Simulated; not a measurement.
# Li₂CuO₂: crystal structure

Li₂CuO₂ (space group Immm, No. 71), a = 2.829 Å, b = 3.615 Å and c = 9.014 Å. Cell and atoms were relaxed with LDA.

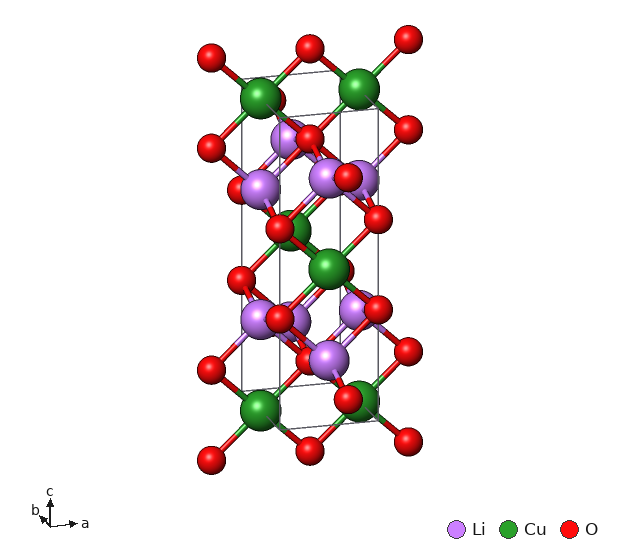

Thin lines mark the conventional cell. Atoms beyond the cell are drawn where they complete the neighbours of those inside.

**How many O atoms surround each Li, and how far away?** Four O, 1.90–1.94 Å away.

**How many O atoms surround each Cu, and how are they arranged?** Four O, in a flat square, 1.92 Å away.

**And seen from O: to which atoms is it bound?** To two Cu and four Li.

Run time: 4.5 min on 4 threads of Arm Neoverse V1, shared host (cell relaxation, LDA, spin-polarised, Li2CuO2, 10 atoms, k-mesh 12×12×12, cutoff 420 eV).
